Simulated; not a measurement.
# Which axis? Three views of BaMg₂

BaMg₂ in the hexagonal space group P6₃/mmc, with a = 6.556 Å and c = 10.443 Å. The picture shows the structure after relaxing cell and atoms with PBEsol.

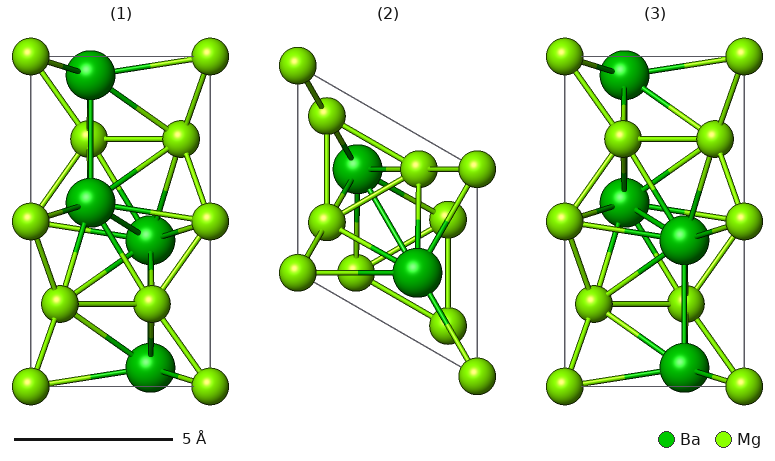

**Which panel looks down c?** Panel (2). Down c the outline of a hexagonal cell is a rhombus with angles of 60° and 120°, 6.56 Å on a side. The other two show rectangles of 5.68 by 10.44 Å, since a and b make an angle of 120° and so one of them is seen foreshortened.

Atoms that lie behind one another merge in such a view: the 22 balls drawn show at 14 places down a, 14 places down b and 12 places down c.

The relaxed cell's volume is 4.8 % smaller than the measured one.

Measured cost: 19 s on 4 threads of AMD EPYC 9R14 (Zen 4), shared host (cell relaxation, PBEsol, BaMg2, 12 atoms, k-mesh 6×6×3, cutoff 420 eV).
